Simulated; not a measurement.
**C₂H₅FOSi: one molecule under many settings**

Aim: run C₂H₅FOSi under a spread of inputs, and see what each costs and gives.

The runs use an electronic-structure code, Gaussian basis; the settings change from run to run.

## 1. The geometry

The structure was relaxed beforehand with PBE0-D4 in a triple-zeta def2 set.

SMILES `C=C[SiH](O)F`, 10 atoms, charge 0, spin multiplicity 1.

Atoms are counted from 1 here; the program's logs count them from 0.

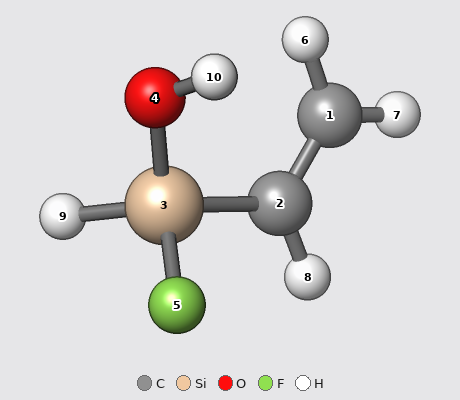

The structure; carbon grey, silicon light orange, oxygen red, fluorine green, hydrogen white; atoms are numbered from 1 in the order of the file.

Geometry (Å):

```
C    -1.0981    0.4473    1.1141
C    -0.6283    0.7062   -0.1041
Si    0.5968   -0.3884   -0.9523
O     1.3508   -1.3836    0.0994
F     1.6511    0.5705   -1.6791
H    -0.7777   -0.4267    1.6750
H    -1.8252    1.0882    1.6049
H    -0.9945    1.5919   -0.6212
H     0.0161   -1.2637   -1.9891
H     1.7922   -0.9928    0.8553
```

## 2. B97/def2-TZVP

in.yaml reads:

```yaml
crystal:
  periodic: [false, false, false]
  atoms:
    - {symbol: C, position_ang: [-1.098109, 0.447293, 1.114105]}
    - {symbol: C, position_ang: [-0.628326, 0.706164, -0.104103]}
    - {symbol: Si, position_ang: [0.596838, -0.388377, -0.952306]}
    - {symbol: O, position_ang: [1.350765, -1.383599, 0.099428]}
    - {symbol: F, position_ang: [1.651084, 0.570459, -1.679103]}
    - {symbol: H, position_ang: [-0.777672, -0.426697, 1.675041]}
    - {symbol: H, position_ang: [-1.825173, 1.088156, 1.604871]}
    - {symbol: H, position_ang: [-0.994494, 1.591941, -0.621161]}
    - {symbol: H, position_ang: [0.016060, -1.263684, -1.989099]}
    - {symbol: H, position_ang: [1.792224, -0.992754, 0.855326]}
basis:
  gaussian: {orbitals: def2-TZVP}
hamiltonian: {xc: {name: B97}}
output: {forces: true}
```

Started as:

```sh
dft run in.yaml --threads 4 --pin off --events-out ev --progress --plain --max-ram 10444MiB
```

Output, shortened:

```text
Functional definition: B97
  name "B97"
  cite "Becke, J. Chem. Phys. 107, 8554 (1997) doi:10.1063/1.475007"
[...]
      + integral(e_c_pw_opposite_spin*poly(b97_u_opposite, cos0, cos1, cos2))
1148 factors; their error is unknown
[...]
mean field -14799.49967998 eV, -543.8715817781 hartree, gradient 2.0e-5 eV, S^2 0.000000; 0 other end points of the search recorded, 0 dependent functions left out
[...]
reference -14799.49970528 eV, -543.8715827079 hartree; 24, 24 occupied and 167, 167 virtual orbitals, 1148 factors
Total energy: -14799.49970528 eV, -543.8715827079 hartree
Atom 0 at    -1.098109     0.447293     1.114105 Å, force    -0.125462    -0.030144     0.266559 eV/Å
Atom 1 at    -0.628326     0.706164    -0.104103 Å, force     0.033272     0.087896    -0.215170 eV/Å
Atom 2 at     0.596838    -0.388377    -0.952306 Å, force    -0.168209    -0.092096    -0.128505 eV/Å
Atom 3 at     1.350765    -1.383599     0.099428 Å, force     0.083383    -0.200465     0.077998 eV/Å
Atom 4 at     1.651084     0.570459    -1.679103 Å, force     0.178130     0.160396    -0.140200 eV/Å
Atom 5 at    -0.777672    -0.426697     1.675041 Å, force    -0.008404    -0.016807     0.034085 eV/Å
Atom 6 at    -1.825173     1.088156     1.604871 Å, force    -0.028719     0.015422     0.033861 eV/Å
Atom 7 at    -0.994494     1.591941    -0.621161 Å, force    -0.018432     0.040493    -0.019072 eV/Å
Atom 8 at     0.016060    -1.263684    -1.989099 Å, force     0.005844     0.010452     0.014107 eV/Å
Atom 9 at     1.792224    -0.992754     0.855326 Å, force     0.048596     0.024852     0.076337 eV/Å
Dipole moment:    -0.199185     0.135186     0.392303 e Å
```

Run time: 4.8 s. Hardware: 4 threads of Intel Xeon at 2.80GHz, shared host; peak memory 0.5 GiB.

Largest force 0.296 eV/Å, dipole 2.21 D.

## 3. PBE/STO-3G

This run has atoms shaken by 0.08 Å, density fitting with def2-universal-jkfit, finite nuclei, D3(BJ) with three-body dispersion.

in.yaml reads:

```yaml
crystal:
  periodic: [false, false, false]
  atoms:
    - {symbol: C, position_ang: [-0.924347, 0.364151, 1.233291]}
    - {symbol: C, position_ang: [-0.509996, 0.791097, -0.199198]}
    - {symbol: Si, position_ang: [0.682144, -0.473308, -1.028189]}
    - {symbol: O, position_ang: [1.478812, -1.427680, 0.018354]}
    - {symbol: F, position_ang: [1.596990, 0.538008, -1.777920]}
    - {symbol: H, position_ang: [-0.694928, -0.337270, 1.530235]}
    - {symbol: H, position_ang: [-1.706278, 0.972558, 1.659103]}
    - {symbol: H, position_ang: [-1.079024, 1.611437, -0.561097]}
    - {symbol: H, position_ang: [0.176311, -1.388519, -1.996387]}
    - {symbol: H, position_ang: [1.806613, -0.985506, 0.898960]}
basis:
  gaussian: {orbitals: STO-3G, fitting: {mean_field: def2-universal-jkfit}, nuclear_model: gaussian}
hamiltonian: {xc: {name: PBE}, dispersion: d3bjatm}
output: {forces: true}
```

Same command.

Output, shortened:

```text
Functional definition: PBE
  name "PBE"
  cite "Perdew, Burke & Ernzerhof, Phys. Rev. Lett. 77, 3865 (1996) doi:10.1103/PhysRevLett.77.3865"
  parent pbe
[...]
522 factors; integrals over basis functions are off by at most 7.5e-3 eV
[...]
mean field -14594.56934016 eV, -536.3405306966 hartree, gradient 2.4e-5 eV, S^2 0.000000; 0 other end points of the search recorded, 0 dependent functions left out
[...]
reference -14594.56936187 eV, -536.3405314942 hartree; 24, 24 occupied and 10, 10 virtual orbitals, 522 factors
Total energy: -14594.76564159 eV, -536.3477446409 hartree
Atom 0 at    -0.924347     0.364151     1.233291 Å, force    -6.936528    28.504740   -19.080774 eV/Å
Atom 1 at    -0.509996     0.791097    -0.199198 Å, force    -1.194912    -5.412669     8.103302 eV/Å
Atom 2 at     0.682144    -0.473308    -1.028189 Å, force    -3.002382     1.494386     0.896871 eV/Å
Atom 3 at     1.478812    -1.427680     0.018354 Å, force     1.438027    -1.934744     2.218248 eV/Å
Atom 4 at     1.596990     0.538008    -1.777920 Å, force     2.884108     2.274570    -2.115521 eV/Å
Atom 5 at    -0.694928    -0.337270     1.530235 Å, force     8.916601   -26.230993    11.524297 eV/Å
Atom 6 at    -1.706278     0.972558     1.659103 Å, force    -0.337513     0.191856     0.792081 eV/Å
Atom 7 at    -1.079024     1.611437    -0.561097 Å, force    -0.582762     1.637672    -0.971437 eV/Å
Atom 8 at     0.176311    -1.388519    -1.996387 Å, force    -0.677498    -0.751614    -0.454178 eV/Å
Atom 9 at     1.806613    -0.985506     0.898960 Å, force    -0.507140     0.226796    -0.912890 eV/Å
Dipole moment:    -0.000125     0.057365     0.090533 e Å
```

Wall time 0.5 s (4 threads of Intel Xeon at 2.80GHz, shared host).

Largest force 34.996 eV/Å, dipole 0.51 D.

## 4. B97/aug-cc-pVTZ

Options: multiplicity 3, finite nuclei, high accuracy.

in.yaml reads:

```yaml
crystal:
  periodic: [false, false, false]
  atoms:
    - {symbol: C, position_ang: [-1.098109, 0.447293, 1.114105]}
    - {symbol: C, position_ang: [-0.628326, 0.706164, -0.104103]}
    - {symbol: Si, position_ang: [0.596838, -0.388377, -0.952306]}
    - {symbol: O, position_ang: [1.350765, -1.383599, 0.099428]}
    - {symbol: F, position_ang: [1.651084, 0.570459, -1.679103]}
    - {symbol: H, position_ang: [-0.777672, -0.426697, 1.675041]}
    - {symbol: H, position_ang: [-1.825173, 1.088156, 1.604871]}
    - {symbol: H, position_ang: [-0.994494, 1.591941, -0.621161]}
    - {symbol: H, position_ang: [0.016060, -1.263684, -1.989099]}
    - {symbol: H, position_ang: [1.792224, -0.992754, 0.855326]}
basis:
  gaussian: {orbitals: aug-cc-pVTZ, nuclear_model: gaussian}
magnetization: {spin_polarized: true, initial_magnetization: 2}
hamiltonian: {xc: {name: B97}}
accuracy: high
output: {forces: true}
```

Same command.

Output, shortened:

```text
Functional definition: B97
  name "B97"
  cite "Becke, J. Chem. Phys. 107, 8554 (1997) doi:10.1063/1.475007"
[...]
      + integral(e_c_pw_opposite_spin*poly(b97_u_opposite, cos0, cos1, cos2))
5344 factors; integrals over basis functions are off by at most 3.2e-9 eV
[...]
mean field -14794.90299505 eV, -543.7026567227 hartree, gradient 2.1e-8 eV, S^2 2.006364; 2 other end points of the search recorded, 0 dependent functions left out
[...]
reference -14794.90300187 eV, -543.7026569732 hartree; 25, 23 occupied and 324, 326 virtual orbitals, 5344 factors
Total energy: -14794.90300187 eV, -543.7026569732 hartree
Atom 0 at    -1.098109     0.447293     1.114105 Å, force    -3.641760    -1.685957     8.875806 eV/Å
Atom 1 at    -0.628326     0.706164    -0.104103 Å, force     3.574712     1.553113    -8.558533 eV/Å
Atom 2 at     0.596838    -0.388377    -0.952306 Å, force    -0.662327     0.416773    -0.274723 eV/Å
Atom 3 at     1.350765    -1.383599     0.099428 Å, force     0.211639    -0.350139     0.387545 eV/Å
Atom 4 at     1.651084     0.570459    -1.679103 Å, force     0.435565     0.312901    -0.417963 eV/Å
Atom 5 at    -0.777672    -0.426697     1.675041 Å, force    -0.135260     0.085290     0.057771 eV/Å
Atom 6 at    -1.825173     1.088156     1.604871 Å, force     0.047554    -0.120781     0.080587 eV/Å
Atom 7 at    -0.994494     1.591941    -0.621161 Å, force     0.111458    -0.069913    -0.116819 eV/Å
Atom 8 at     0.016060    -1.263684    -1.989099 Å, force     0.014458    -0.109740    -0.065398 eV/Å
Atom 9 at     1.792224    -0.992754     0.855326 Å, force     0.043961    -0.031547     0.031725 eV/Å
Dipole moment:    -0.221624     0.152484     0.358751 e Å
```

Wall time 1.9 min (4 threads of Intel Xeon at 2.80GHz, shared host); peak memory 5 GiB.

Largest force 9.741 eV/Å, dipole 2.15 D, ⟨S²⟩ 2.006.

## 5. BCCD(T)/6-31G

Options: charge +1, multiplicity 2, atoms shaken by 0.08 Å, finite nuclei, correlated electrons set to all.

in.yaml reads:

```yaml
crystal:
  periodic: [false, false, false]
  atoms:
    - {symbol: C, position_ang: [-1.139466, 0.552629, 1.072719]}
    - {symbol: C, position_ang: [-0.571108, 0.629008, -0.138090]}
    - {symbol: Si, position_ang: [0.652135, -0.424180, -0.993459]}
    - {symbol: O, position_ang: [1.313079, -1.383563, 0.075509]}
    - {symbol: F, position_ang: [1.732029, 0.489074, -1.603301]}
    - {symbol: H, position_ang: [-0.864041, -0.589385, 1.633202]}
    - {symbol: H, position_ang: [-1.849193, 0.909380, 1.651277]}
    - {symbol: H, position_ang: [-1.019810, 1.525694, -0.549648]}
    - {symbol: H, position_ang: [-0.017966, -1.189668, -2.093862]}
    - {symbol: H, position_ang: [1.754706, -1.072468, 0.864597]}
basis:
  gaussian: {orbitals: 6-31G, nuclear_model: gaussian}
total_charge: 1
magnetization: {spin_polarized: true, initial_magnetization: 1}
hamiltonian: {xc: {name: HF}}
correlation: {method: bccd_t, electrons: all}
```

Same command.

Output, shortened:

```text
Functional definition: HF
  name "HF"
  cite "Fock, Z. Phys. 61, 126 (1930) doi:10.1007/BF01340294"
  parent pbe
[...]
704 factors; integrals over basis functions are off by at most 2.5e-4 eV
[...]
mean field -14731.78885207 eV, -541.3832547483 hartree, gradient 4.9e-6 eV, S^2 0.756331; 4 other end points of the search recorded, 0 dependent functions left out
determinant -14731.78885207 eV, -541.3832547483 hartree, with singles and doubles -14744.71859444 eV, -541.8584140166 hartree
determinant -14730.24695678 eV, -541.3265911418 hartree, with singles and doubles -14744.17470007 eV, -541.8384262669 hartree
determinant -14729.96684535 eV, -541.3162972367 hartree, with singles and doubles -14743.86561188 eV, -541.8270674857 hartree
determinant -14729.95247442 eV, -541.3157691146 hartree, with singles and doubles -14744.15138931 eV, -541.8375696125 hartree
determinant -14731.78885207 eV, -541.3832547483 hartree, with singles and doubles -14744.74428712 eV, -541.8593582050 hartree
determinant -14730.24695678 eV, -541.3265911418 hartree, with singles and doubles -14744.14502416 eV, -541.8373356975 hartree
reference -14731.78885207 eV, -541.3832547483 hartree; 24, 23 occupied and 35, 36 virtual orbitals, 704 factors
second order -12.01057277 eV of doubles, -0.00000000 eV of singles
cycle   1  -12.91492374 eV  change    4.1e-2 eV  update   2.1e-2
[...]
cycle  15  -12.89788381 eV  change    2.8e-5 eV  update   5.0e-5
perturbative correction -0.31303270 eV, -0.0115037394 hartree
Total energy: -14744.99976857 eV, -541.8687469751 hartree
```

Run time: 34 s. Hardware: 4 threads of Intel Xeon at 2.80GHz, shared host; peak memory 0.59 GiB.

⟨S²⟩ 0.756.

## 6. revPBE/aug-cc-pVDZ

This run has atoms shaken by 0.15 Å, finite nuclei, D4 dispersion.

in.yaml reads:

```yaml
crystal:
  periodic: [false, false, false]
  atoms:
    - {symbol: C, position_ang: [-1.211466, 0.492911, 1.165981]}
    - {symbol: C, position_ang: [-0.656746, 0.558647, -0.123223]}
    - {symbol: Si, position_ang: [0.598803, -0.589787, -1.098952]}
    - {symbol: O, position_ang: [1.220368, -1.243053, 0.307287]}
    - {symbol: F, position_ang: [1.857415, 0.491611, -1.590897]}
    - {symbol: H, position_ang: [-0.927637, -0.284100, 1.645574]}
    - {symbol: H, position_ang: [-2.034556, 1.105819, 1.726325]}
    - {symbol: H, position_ang: [-0.792481, 1.331050, -0.843825]}
    - {symbol: H, position_ang: [0.205621, -1.205462, -1.825016]}
    - {symbol: H, position_ang: [2.013169, -0.825068, 0.858656]}
basis:
  gaussian: {orbitals: aug-cc-pVDZ, nuclear_model: gaussian}
hamiltonian: {xc: {name: revPBE}, dispersion: d4}
output: {forces: true}
```

Same command.

Output, shortened:

```text
Functional definition: revPBE
  name "revPBE"
  cite "Zhang & Yang, Phys. Rev. Lett. 80, 890 (1998) doi:10.1103/PhysRevLett.80.890"
  cite "Perdew, Burke & Ernzerhof, Phys. Rev. Lett. 77, 3865 (1996) doi:10.1103/PhysRevLett.77.3865"
[...]
1466 factors; their error is unknown
[...]
mean field -14790.24275066 eV, -543.5313959003 hartree, gradient 1.6e-5 eV, S^2 0.000000; 0 other end points of the search recorded, 0 dependent functions left out
[...]
reference -14790.24285758 eV, -543.5313998293 hartree; 24, 24 occupied and 140, 140 virtual orbitals, 1466 factors
Total energy: -14790.86660944 eV, -543.5543222875 hartree
Atom 0 at    -1.211466     0.492911     1.165981 Å, force    -1.915468     5.527041    -5.215094 eV/Å
Atom 1 at    -0.656746     0.558647    -0.123223 Å, force    -0.607030    -0.576148     0.790367 eV/Å
Atom 2 at     0.598803    -0.589787    -1.098952 Å, force     9.495192    17.281823    20.119889 eV/Å
Atom 3 at     1.220368    -1.243053     0.307287 Å, force     3.116250    -0.899761     2.173704 eV/Å
Atom 4 at     1.857415     0.491611    -1.590897 Å, force    -1.130578    -0.853817    -0.413400 eV/Å
Atom 5 at    -0.927637    -0.284100     1.645574 Å, force     2.040790    -5.992900     4.011157 eV/Å
Atom 6 at    -2.034556     1.105819     1.726325 Å, force     1.522934    -0.347539    -1.415047 eV/Å
Atom 7 at    -0.792481     1.331050    -0.843825 Å, force    -1.182603     1.805127    -0.366515 eV/Å
Atom 8 at     0.205621    -1.205462    -1.825016 Å, force    -8.920700   -14.871713   -17.593383 eV/Å
Atom 9 at     2.013169    -0.825068     0.858656 Å, force    -2.418787    -1.072115    -2.091678 eV/Å
Dipole moment:    -0.145877    -0.153727    -0.020063 e Å
```

Run time: 1.9 s. Hardware: 4 threads of Intel Xeon at 2.80GHz, shared host.

Largest force 28.171 eV/Å, dipole 1.02 D.

(Continued in part 2 of 2.)
